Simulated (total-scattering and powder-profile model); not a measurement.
# SbSI on a powder diffractometer, simulated

SbSI (space group Pna2₁, No. 33), a = 9.151 Å, b = 10.703 Å and c = 4.143 Å (computed by DFT). The scan is simulated, not measured: kinematic lines for Cu Kα₁ and Kα₂ radiation, an instrument's peak width, crystallites of 60 nm and a microstrain of 0.05 %, a background and counting noise; each point is the mean of two steps.

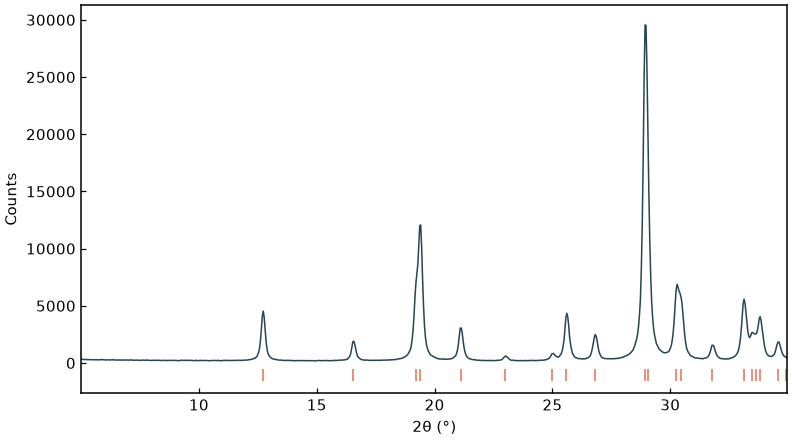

The ticks mark the lines that reach 0.4 % of the strongest. Of the 16 that reach 3 % of the strongest, 13 form maxima of their own and three merge with neighbours. The highest peak, at 28.95°, is (121) with d = 3.084 Å. Kα₂ sets a second peak of half the height beside each line, 0.09° higher for (320) at 33.8°, where a line is 0.21° wide, so that the two merge.
